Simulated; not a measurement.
## Charge state +1 of Li_i (7-fold void) in Li3VO4 (Pmn2_1)

One charge state (+1) of a self-interstitial in Li3VO4 (Pmn2_1), run in a cell of 64 host atoms with 1 Li put in.

Calculated with an electronic-structure code; plane-wave PAW DFT, PBEsol; relaxation and single points of a defect supercell at fixed charge in a uniform background.

### 1. Starting point

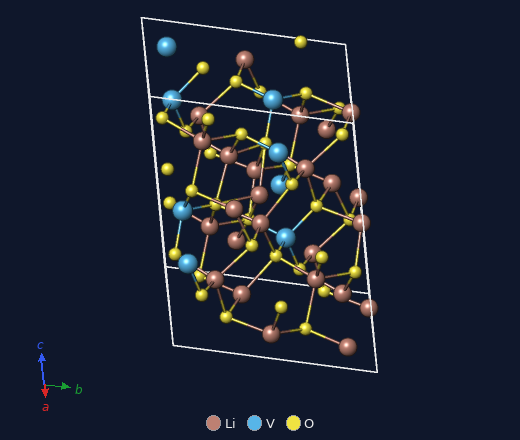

Start, viewed slightly off an axis; lithium pink, vanadium blue, oxygen yellow. Bonds to atoms that aren't drawn are left out. Some periodic images of atoms are drawn too.

The cell holds 65 atoms: 25 Li, 8 V and 32 O. Its edges and angles: a = 9.648 Å, b = 9.648 Å, c = 9.648 Å, α = 98.7°, β = 111.7°, γ = 118.7°. It derives from Li3VO4 (space group Pmn2_1). Nearest the centre at fractional (0.656, 0.388, 0.268): Li65 at 0.00 Å, O37 at 2.05 Å, Li4 at 2.06 Å, Li15 at 2.06 Å, O47 at 2.07 Å, O51 at 2.07 Å, Li23 at 2.08 Å, V28 at 2.27 Å. The cell carries charge +1.

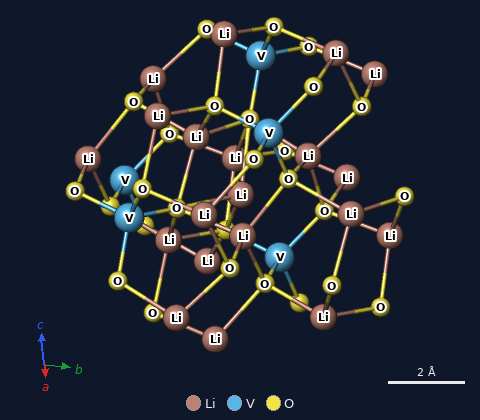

The atoms within 5 Å of the centre.

The host's dielectric constants go in as inputs: (3.25, 3.13, 3.33) for the electrons alone, (6.65, 6.29, 7.70) with the ions, from a response run on this crystal (DFPT, PBEsol) at that run's own cell.

The cell's shortest repeat is 9.6 Å.

### 2. Relaxing the atoms, PBEsol

Random displacements of about 0.05 Å break the site symmetry at the start, so that the relaxation can reach a distorted minimum if there is one. Forces are taken at one point at (¼, ¼, ¼). The cell holds 1 electron fewer than the neutral one, with a uniform background that keeps it neutral on the whole.

qp1.relax/input.yaml reads:

```yaml
crystal:
  lattice:
    - [-6.28601216, 5.41796067, 4.92165736]
    - [6.28601216, -5.41796067, 4.92165736]
    - [6.28601216, 5.41796067, -4.92165736]
  atoms:
    - { symbol: Li, position: [0.33914451, 0.12883353, 0.45779915] }
    - { symbol: Li, position: [0.33914451, 0.62883353, 0.95779915] }
    - { symbol: Li, position: [0.83914451, 0.12883353, 0.95779915] }
    - { symbol: Li, position: [0.83914451, 0.62883353, 0.45779915] }
    - { symbol: Li, position: [0.42103438, 0.38134536, 0.29220085] }
    - { symbol: Li, position: [0.42103438, 0.88134536, 0.79220085] }
    - { symbol: Li, position: [0.92103438, 0.38134536, 0.79220085] }
    - { symbol: Li, position: [0.92103438, 0.88134536, 0.29220085] }
    - { symbol: Li, position: [0.42103438, 0.12883353, 0.03968902] }
    - { symbol: Li, position: [0.42103438, 0.62883353, 0.53968902] }
    - { symbol: Li, position: [0.92103438, 0.12883353, 0.53968902] }
    - { symbol: Li, position: [0.92103438, 0.62883353, 0.03968902] }
    - { symbol: Li, position: [0.33914451, 0.38134536, 0.71031098] }
    - { symbol: Li, position: [0.33914451, 0.88134536, 0.21031098] }
    - { symbol: Li, position: [0.83914451, 0.38134536, 0.21031098] }
    - { symbol: Li, position: [0.83914451, 0.88134536, 0.71031098] }
    - { symbol: Li, position: [0.08861835, 0.25533765, 0.33328069] }
    - { symbol: Li, position: [0.08861835, 0.75533765, 0.83328069] }
    - { symbol: Li, position: [0.58861835, 0.25533765, 0.83328069] }
    - { symbol: Li, position: [0.58861835, 0.75533765, 0.33328069] }
    - { symbol: Li, position: [0.17205696, 0.25533765, 0.91671931] }
    - { symbol: Li, position: [0.17205696, 0.75533765, 0.41671931] }
    - { symbol: Li, position: [0.67205696, 0.25533765, 0.41671931] }
    - { symbol: Li, position: [0.67205696, 0.75533765, 0.91671931] }
    - { symbol: V, position: [0.08546854, 0.00052658, 0.08494196] }
    - { symbol: V, position: [0.08546854, 0.50052658, 0.58494196] }
    - { symbol: V, position: [0.58546854, 0.00052658, 0.58494196] }
    - { symbol: V, position: [0.58546854, 0.50052658, 0.08494196] }
    - { symbol: V, position: [0.16558462, 0.00052658, 0.66505804] }
    - { symbol: V, position: [0.16558462, 0.50052658, 0.16505804] }
    - { symbol: V, position: [0.66558462, 0.00052658, 0.16505804] }
    - { symbol: V, position: [0.66558462, 0.50052658, 0.66505804] }
    - { symbol: O, position: [0.21519257, 0.1676592, 0.27234663] }
    - { symbol: O, position: [0.21519257, 0.6676592, 0.77234663] }
    - { symbol: O, position: [0.71519257, 0.1676592, 0.77234663] }
    - { symbol: O, position: [0.71519257, 0.6676592, 0.27234663] }
    - { symbol: O, position: [0.41314872, 0.32682811, 0.08632061] }
    - { symbol: O, position: [0.41314872, 0.82682811, 0.58632061] }
    - { symbol: O, position: [0.91314872, 0.32682811, 0.58632061] }
    - { symbol: O, position: [0.91314872, 0.82682811, 0.08632061] }
    - { symbol: O, position: [0.21519257, 0.44284594, 0.54753337] }
    - { symbol: O, position: [0.21519257, 0.94284594, 0.04753337] }
    - { symbol: O, position: [0.71519257, 0.44284594, 0.04753337] }
    - { symbol: O, position: [0.71519257, 0.94284594, 0.54753337] }
    - { symbol: O, position: [0.14531257, 0.44284594, 0.97765337] }
    - { symbol: O, position: [0.14531257, 0.94284594, 0.47765337] }
    - { symbol: O, position: [0.64531257, 0.44284594, 0.47765337] }
    - { symbol: O, position: [0.64531257, 0.94284594, 0.97765337] }
    - { symbol: O, position: [0.14531257, 0.1676592, 0.70246663] }
    - { symbol: O, position: [0.14531257, 0.6676592, 0.20246663] }
    - { symbol: O, position: [0.64531257, 0.1676592, 0.20246663] }
    - { symbol: O, position: [0.64531257, 0.6676592, 0.70246663] }
    - { symbol: O, position: [0.37002561, 0.05452162, 0.81550399] }
    - { symbol: O, position: [0.37002561, 0.55452162, 0.31550399] }
    - { symbol: O, position: [0.87002561, 0.05452162, 0.31550399] }
    - { symbol: O, position: [0.87002561, 0.55452162, 0.81550399] }
    - { symbol: O, position: [0.48901763, 0.05452162, 0.43449601] }
    - { symbol: O, position: [0.48901763, 0.55452162, 0.93449601] }
    - { symbol: O, position: [0.98901763, 0.05452162, 0.93449601] }
    - { symbol: O, position: [0.98901763, 0.55452162, 0.43449601] }
    - { symbol: O, position: [0.49050749, 0.32682811, 0.66367939] }
    - { symbol: O, position: [0.49050749, 0.82682811, 0.16367939] }
    - { symbol: O, position: [0.99050749, 0.32682811, 0.16367939] }
    - { symbol: O, position: [0.99050749, 0.82682811, 0.66367939] }
    - { symbol: Li, position: [0.655866, 0.388351, 0.267515] }
  host:
    repeats: [1, 1, 1]
    atoms:
      - { symbol: Li, position: [0.33914451, 0.12883353, 0.45779915] }
      - { symbol: Li, position: [0.33914451, 0.62883353, 0.95779915] }
      # ... 62 more atoms of the perfect host
total_charge: 1
basis:
  ecutwfc: 420
  xc_grid: 2
hamiltonian:
  xc: pbesol
kpoints:
  mp_grid: { grid: [1, 1, 1], shift: [0.25, 0.25, 0.25] }
scf:
  occupations: { method: fixed }
  max_iter: 80
output:
  forces: true
  charged_corrections:
    epsilon: [3.25, 3.13, 3.33]
    static_epsilon: [6.65, 6.29, 7.7]
    defect_position: [0.655866, 0.388351, 0.267515]
relax:
  f_tol: 0.02
  max_steps: 80
  random_displacement: { amplitude: 0.05, seed: 7271 }
checkpoint:
  write: "../qp1.relax.run"
  compress: false
  write_wavefunctions: true
  write_every: 100000
```

The run is started by

```bash
$ dft run input.yaml --threads 4 --pin off --max-ram 7536MiB --backend cpu --events-out ev --progress --plain --runs-dir out
```

Numbers of over 12 decimals in the logs are rounded to 6 here.

The log of the run:

```text
[... repeated set-up lines and file paths are left out, and long positions are rounded to six places ...]
Engine: dft, aarch64-unknown-linux-gnu
Pseudopotentials: kind: paw
Pseudopotential: Li, paw, valence charge 3, recommended cutoff 420 eV (normal), Li.paw
Pseudopotential: V, paw, valence charge 13, recommended cutoff 420 eV (normal), V.paw
Pseudopotential: O, paw, valence charge 6, recommended cutoff 420 eV (normal), O.paw
Functional definition: PBEsol
  exchange = pbesol_x
  correlation = pbesol_c
Crystal: 65 atoms, lattice volume = 670.475 Å³
Basis set: ecut = 420 eV, 13091 PW (Γ), exchange–correlation on 144×144×144 points (8 copies of the dense FFT grid, shifted against one another)
Bands: 250, of which v1, the nominal top of the filled ones, is band 185 counted from 1 (184 counted from 0)
Symmetry: 1 space group operations
k-points: 1
Non-local potential: Li, projectors of the file, l = 0: 3, l = 1: 2, l = 2: 1
Non-local potential: V, projectors of the file, l = 0: 3, l = 1: 2, l = 2: 3, l = 3: 1
Non-local potential: O, projectors of the file, l = 0: 2, l = 1: 2, l = 2: 1
PAW form: soft (Blöchl's): semilocal exchange-correlation on the pseudo side does not see the compensation charge
PAW frozen core: V, regenerated for the run's functional, and the local potential with it (the file was generated under x = pbe(κ = 0.804, μ = 0.219515), c = pbe(β = 0.066725))
PAW frozen core: O, regenerated for the run's functional, and the local potential with it (the file was generated under x = pbe(κ = 0.804, μ = 0.219515), c = pbe(β = 0.066725))
PAW one-centre angular grid: Li, 110 points (default); XC on 64 Gauss nodes
PAW one-centre angular grid: V, 590 points (default); XC on 64 Gauss nodes
PAW one-centre angular grid: O, 110 points (default); XC on 64 Gauss nodes
Initial density: superposition of atomic densities (neutral atoms scaled as one to the charged cell's electrons: chi_scale 0, normalization atom), corrected by the library's trained network
Initial wavefunctions: pseudopotential atomic-orbital guess
Functional: x = pbesol(κ = 0.804, μ = 0.123457), c = pbesol(β = 0.046)
SCF iter   1: F=—  HF=-46181.070507 eV  |F-HF|=—  |Δ(HF+E_count)|=         —  Δρ=1.49e-2  dr2=1.80e0  ethr=1.77e-3  ⟨swp⟩=4.0  Hψ=686  notcnv=0  defer=59
preconditioner: auto → Resta (q_TF=auto, 2.471 Å⁻¹)  ε∞=4.8  [insulator: Δε(μ)=3.145 eV  Ē_g=11.741 eV  n_scr=170 (ndim 8)  ℏωp=22.9 eV  f_vac=0.039  ε∞_Penn≈4.8]
SCF iter   2: F=—  HF=-46181.076138 eV  |F-HF|=—  |Δ(HF+E_count)|=   5.63e-3  Δρ=1.65e-2  dr2=1.96e0  ethr=4.85e-4  ⟨swp⟩=2.0  Hψ=336  notcnv=0  defer=59
SCF iter   3: F=—  HF=-46180.811933 eV  |F-HF|=—  |Δ(HF+E_count)|=   2.64e-1  Δρ=2.26e-3  dr2=2.96e-2  ethr=4.85e-4  ⟨swp⟩=2.0  Hψ=290  notcnv=0  defer=62
SCF iter   4: F=—  HF=-46180.807112 eV  |F-HF|=—  |Δ(HF+E_count)|=   4.82e-3  Δρ=1.07e-3  dr2=1.03e-2  ethr=8.00e-6  ⟨swp⟩=2.0  Hψ=369  notcnv=0  defer=63
SCF iter   5: F=—  HF=-46180.806163 eV  |F-HF|=—  |Δ(HF+E_count)|=   9.48e-4  Δρ=5.75e-4  dr2=2.96e-3  ethr=2.78e-6  ⟨swp⟩=3.0  Hψ=346  notcnv=0  defer=63
SCF iter   6: F=—  HF=-46180.805623 eV  |F-HF|=—  |Δ(HF+E_count)|=   5.41e-4  Δρ=3.32e-4  dr2=8.54e-4  ethr=8.00e-7  ⟨swp⟩=2.0  Hψ=404  notcnv=0  defer=62
SCF iter   7: F=—  HF=-46180.805496 eV  |F-HF|=—  |Δ(HF+E_count)|=   1.27e-4  Δρ=1.03e-4  dr2=1.37e-4  ethr=2.31e-7  ⟨swp⟩=2.0  Hψ=292  notcnv=0  defer=62
SCF iter   8: F=—  HF=-46180.805493 eV  |F-HF|=—  |Δ(HF+E_count)|=   2.64e-6  Δρ=1.04e-4  dr2=8.98e-5  ethr=3.70e-8  ⟨swp⟩=2.0  Hψ=319  notcnv=0  defer=62
SCF iter   9: F=—  HF=-46180.805487 eV  |F-HF|=—  |Δ(HF+E_count)|=   5.72e-6  Δρ=6.07e-5  dr2=3.01e-5  ethr=2.43e-8  ⟨swp⟩=2.0  Hψ=260  notcnv=0  defer=62
SCF iter  10: F=-46180.805484 eV  HF=-46180.805485 eV  |F-HF|=9.27e-7  |Δ(HF+E_count)|=   2.44e-6  Δρ=1.45e-5  dr2=1.90e-6  ethr=2.70e-9  ⟨swp⟩=2.0  Hψ=664  notcnv=0
SCF 1 converged in 10 iterations: F = -46180.805484 eV  dr2 = 1.90e-6
  greatest PAW one-centre occupation: 1.000 electrons in one spin orbital (limit 2), on the Li atom at site 3 (counted from 0), in its partial waves of l = 0
relax step   1: F+E_penalty+E_count = -46180.80548404 eV  Δ(F+E_penalty+E_count) = +0.000e0 eV  max|allowed force component| = 4.015e0 eV/Å  Δτ_max = 0.0000 Å  (10 SCF iters, dr2 threshold 1.00e-5 eV, accepted)
[... the SCF cycles and remarks between the steps are left out from here to the last step ...]
relax step   2: F+E_penalty+E_count = -46182.52287173 eV  Δ(F+E_penalty+E_count) = -1.717e0 eV  max|allowed force component| = 1.674e0 eV/Å  Δτ_max = 0.1176 Å  (8 SCF iters, dr2 threshold 1.00e-4 eV, accepted)
relax step   3: F+E_penalty+E_count = -46183.09626165 eV  Δ(F+E_penalty+E_count) = -5.734e-1 eV  max|allowed force component| = 3.496e-1 eV/Å  Δτ_max = 0.2000 Å  (8 SCF iters, dr2 threshold 1.00e-4 eV, accepted)
relax step   4: F+E_penalty+E_count = -46183.12840420 eV  Δ(F+E_penalty+E_count) = -3.214e-2 eV  max|allowed force component| = 1.913e-1 eV/Å  Δτ_max = 0.1620 Å  (8 SCF iters, dr2 threshold 7.64e-6 eV, accepted)
relax step   5: F+E_penalty+E_count = -46183.13600682 eV  Δ(F+E_penalty+E_count) = -7.603e-3 eV  max|allowed force component| = 3.281e-2 eV/Å  Δτ_max = 0.0444 Å  (7 SCF iters, dr2 threshold 2.29e-6 eV, accepted)
SCF iter   1: F=—  HF=-46183.136789 eV  |F-HF|=—  |Δ(HF+E_count)|=         —  Δρ=3.54e-4  dr2=6.46e-4  ethr=1.75e-6  ⟨swp⟩=4.0  Hψ=443  notcnv=0  defer=63
SCF iter   2: F=—  HF=-46183.136715 eV  |F-HF|=—  |Δ(HF+E_count)|=   7.42e-5  Δρ=2.13e-4  dr2=2.32e-4  ethr=1.74e-7  ⟨swp⟩=2.0  Hψ=311  notcnv=0  defer=49
SCF iter   3: F=—  HF=-46183.136705 eV  |F-HF|=—  |Δ(HF+E_count)|=   9.87e-6  Δρ=1.53e-4  dr2=1.72e-4  ethr=6.28e-8  ⟨swp⟩=2.0  Hψ=346  notcnv=0  defer=49
SCF iter   4: F=—  HF=-46183.136669 eV  |F-HF|=—  |Δ(HF+E_count)|=   3.60e-5  Δρ=5.34e-5  dr2=2.28e-5  ethr=4.66e-8  ⟨swp⟩=2.0  Hψ=324  notcnv=0  defer=49
SCF iter   5: F=—  HF=-46183.136385 eV  |F-HF|=—  |Δ(HF+E_count)|=   2.84e-4  Δρ=1.77e-5  dr2=1.99e-6  ethr=6.16e-9  ⟨swp⟩=2.0  Hψ=297  notcnv=0  defer=49
SCF iter   6: F=—  HF=-46183.136386 eV  |F-HF|=—  |Δ(HF+E_count)|=   2.52e-7  Δρ=8.04e-6  dr2=4.48e-7  ethr=5.38e-10  ⟨swp⟩=2.0  Hψ=356  notcnv=0  defer=49
SCF iter   7: F=—  HF=-46183.136386 eV  |F-HF|=—  |Δ(HF+E_count)|=   8.13e-8  Δρ=7.29e-6  dr2=3.99e-7  ethr=1.21e-10  ⟨swp⟩=2.0  Hψ=348  notcnv=0  defer=49
SCF iter   8: F=-46183.136386 eV  HF=-46183.136386 eV  |F-HF|=3.32e-8  |Δ(HF+E_count)|=   1.70e-8  Δρ=2.85e-6  dr2=5.85e-8  ethr=2.70e-11  ⟨swp⟩=2.0  Hψ=682  notcnv=0
SCF 6 converged in 8 iterations: F = -46183.136386 eV  dr2 = 5.85e-8
relax step   6: F+E_penalty+E_count = -46183.13638562 eV  Δ(F+E_penalty+E_count) = -3.788e-4 eV  max|allowed force component| = 5.777e-3 eV/Å  Δτ_max = 0.0090 Å  (8 SCF iters, accepted)
NSCF: frozen V_eff on 1 k-points
the band table was solved once a step of the walk had ended and its energy, with any forces and stress, was formed, with the checks that follow a solve (1033 applications of the Hamiltonian). They found nothing against the state; [...]
SCF converged after 8 iterations
Free energy (F): -46183.136386 eV
Harris-Foulkes:  -46183.136386 eV  (|F-HF|=3.32e-8)
Internal energy: -46183.136386 eV  (E = F + TS)
E sigma→0 (E₀):  -46183.136386 eV
Fermi energy:    3.101489 eV
--- Per-component energies (eV) ---
  E_band       = -4974.270017
  E_kinetic    = 8847.446150
  E_local      = -29061.438355  (includes V_loc(G=0)·N_el)
  E_nonlocal   = 324.534302
  E_hartree    = 11276.025782
  E_xc         = -3637.549509
  E_vxc        = -4660.519627  (∫ρ·V_xc dr)
  E_paw        = -14033.127107  (= ΣΔE_a)
  E_vpaw       = -2976.431784  (= ΣTr[D̂ρ^β])
  E_aug_tail   = 0.081350  (compensation charges beyond the density's cutoff)
  E_ewald      = -19901.435644
  E_core_change = 2.326646  (= ΣΔE_core)
  E_smearing   = -0.000000  (= −TS)
  E_closure    = 0.000000  (closes the sum)
  E_deformation_potential = 15.263239  (in the stress; not in F)
  Σ components = -46183.136386   (vs F -46183.136386, Δ=0.00e0)
--- Forces (eV/Å), atoms counted from 1 ---
  atom   1  Li    -0.00005104     0.00077021     0.00007173
  atom   2  Li     0.00095815    -0.00004074    -0.00019437
  [... 1 atom left out ...]
  atom   4  Li     0.00226039    -0.00019629     0.00018051
  atom   5  Li     0.00120899    -0.00047411     0.00026442
  [... 3 atoms left out ...]
  atom   9  Li    -0.00094955    -0.00040510     0.00017656
  [... 5 atoms left out ...]
  atom  15  Li    -0.00272190    -0.00017041     0.00036909
  [... 7 atoms left out ...]
  atom  23  Li    -0.00013111    -0.00130952     0.00103020
  [... 4 atoms left out ...]
  atom  28  V      0.00008890     0.00144219    -0.00269520
  [... 8 atoms left out ...]
  atom  37  O     -0.00017492    -0.00194848     0.00431821
  [... 9 atoms left out ...]
  atom  47  O      0.00184649     0.00258646    -0.00138311
  [... 3 atoms left out ...]
  atom  51  O     -0.00175291     0.00241206    -0.00154619
  [... 13 atoms left out ...]
  atom  65  Li     0.00022415    -0.00216556     0.00071949
  max |Σ_I F_I| component: 1.94e-5 eV/Å
--- Charged-cell corrections in eV (Makov–Payne, q = +1.000 e, ε = [6.650, 6.290, 7.700]) ---
  F (periodic)     = -46183.136386  (uncorrected; the corrections below are reported, never added to it)
  E_corr1          = +0.345639  (monopole, q²α_M/2ε̄L, of the cell on which ε is isotropic)
  F Makov-Payne    = -46182.790747  (F + E_corr1; no measured alignment; for a localised charge, not one spread in a band: unchecked)
  no potential alignment in this run, which stands beside a crystal: run the host's input off dft write-host-input, and read the two finished runs by dft place-levels (neither reads a slab, a wire or a sheet, whose cell leaves a vacuum)
--- Band table (eV) ---
  k-point 0: bands = ["-59.7975", "-59.7152", "-59.7151", "-59.7060", [... 242 left out ...] "13.7631", "13.8226", "14.0003", "14.0534"]
--- Relaxed structure (6 steps of the walk, 6 accepted, 0 SCFs on fresh bases) ---
  F+E_penalty+E_count = -46183.13638562 eV   max|allowed force component| = 5.777e-3 eV/Å
  atoms:
    - { symbol: Li, position: [0.331815, 0.121181, 0.456060] }
    - { symbol: Li, position: [0.338090, 0.633488, 0.953828] }
    [... 1 atom left out ...]
    - { symbol: Li, position: [0.864554, 0.665578, 0.471975] }
    - { symbol: Li, position: [0.410198, 0.378216, 0.293351] }
    [... 3 atoms left out ...]
    - { symbol: Li, position: [0.410206, 0.116804, 0.031940] }
    [... 5 atoms left out ...]
    - { symbol: Li, position: [0.864547, 0.392535, 0.198942] }
    [... 7 atoms left out ...]
    - { symbol: Li, position: [0.669281, 0.232344, 0.436895] }
    [... 4 atoms left out ...]
    - { symbol: V, position: [0.588471, 0.507731, 0.080699] }
    [... 8 atoms left out ...]
    - { symbol: O, position: [0.431251, 0.333169, 0.098041] }
    [... 9 atoms left out ...]
    - { symbol: O, position: [0.647298, 0.438030, 0.468791] }
    [... 3 atoms left out ...]
    - { symbol: O, position: [0.647324, 0.178483, 0.209225] }
    [... 13 atoms left out ...]
    - { symbol: Li, position: [0.674954, 0.386907, 0.288005] }
```

Elapsed: 52 s, on 4 threads of Arm Neoverse V1, shared host; peak memory 1.4 GiB; 3.3 min of CPU time.

Step by step:

| step | energy less that of the first step (eV) | largest force component (eV/Å) |
| --- | --- | --- |
| 1 | 0.0000 | 4.0145 |
| 2 | -1.7174 | 1.6736 |
| 3 | -2.2908 | 0.3496 |
| 4 | -2.3229 | 0.1913 |
| 5 | -2.3305 | 0.0328 |
| 6 | -2.3309 | 0.0058 |

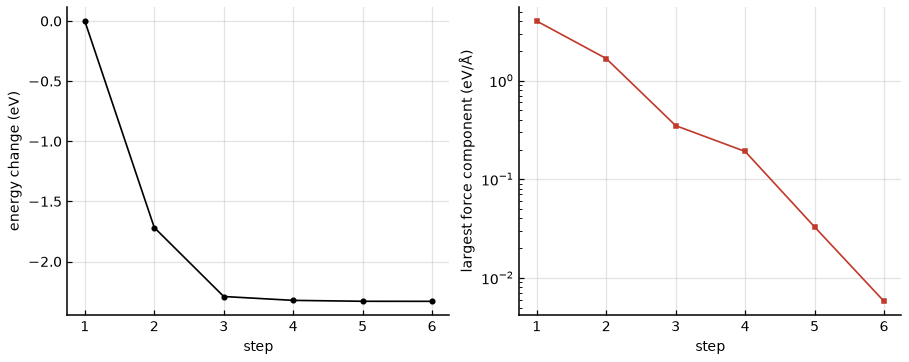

Energy and largest force along the relaxation.

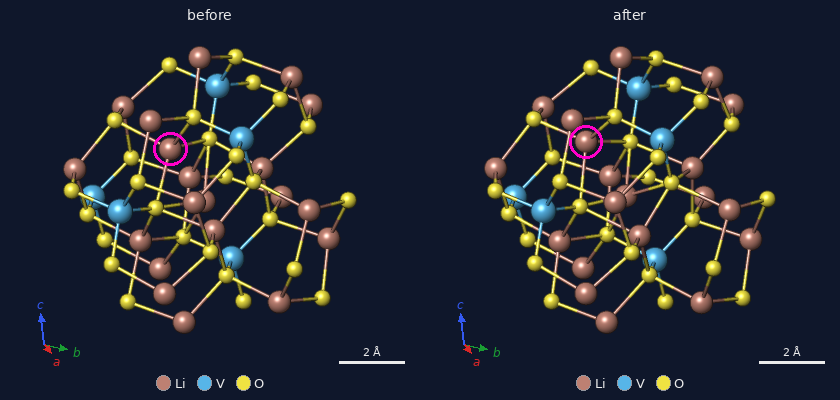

Before and after: the atoms that start within 5 Å of the centre. Li23, which moves most, is ringed if it is among them.

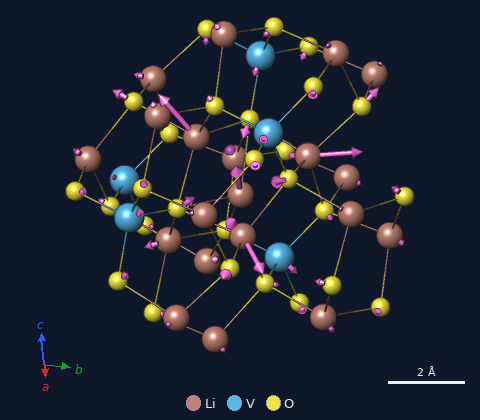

Displacements in the relaxation from the typed sites near the centre, exaggerated; the longest in the cell stands for 0.32 Å.

The atoms that moved most (Å, from the sites as typed, ahead of the random displacement):

| atom | dx | dy | dz | length |
| --- | --- | --- | --- | --- |
| Li23 | 0.000 | 0.220 | -0.227 | 0.316 |
| Li4 | 0.161 | 0.016 | 0.235 | 0.285 |
| Li15 | -0.161 | 0.016 | 0.235 | 0.285 |
| Li65 | 0.000 | 0.223 | -0.015 | 0.224 |
| O60 | 0.000 | -0.118 | -0.114 | 0.164 |
| O37 | 0.000 | 0.128 | 0.062 | 0.142 |
| O57 | 0.000 | 0.009 | -0.116 | 0.116 |
| O64 | 0.100 | 0.051 | 0.030 | 0.116 |

The largest force component ends at 0.0058 eV/Å, within the tolerance of 0.02 eV/Å. The energy fell by 2.33 eV, counted from the randomly displaced start.

Neighbours of Li65 at the end:

| atom | distance (Å) |
| --- | --- |
| O51 | 1.889 |
| O47 | 1.889 |
| O37 | 2.125 |
| O60 | 2.125 |
| Li23 | 2.218 |
| Li15 | 2.273 |
| Li4 | 2.273 |
| Li9 | 2.535 |
| Li5 | 2.535 |
| V28 | 2.542 |

(Part 1 of 2 ends here.)

[Logs are printed without paths, hosts, clocks, repeated set-up lines and the standing remarks that a program may print on its own settings, such as how far it seeks lower states.]

[Hosts, paths, dates, database ids (printed as entryN), source tags and the programs' standing remarks are cut or masked in the printed files.]

[A defect's name tells the site on which it was built; relaxed atoms can leave that site.]

[For some hosts the program warned that the k-mesh of the response run may be too coarse for force constants and the static dielectric constant; such warnings are not shown here.]
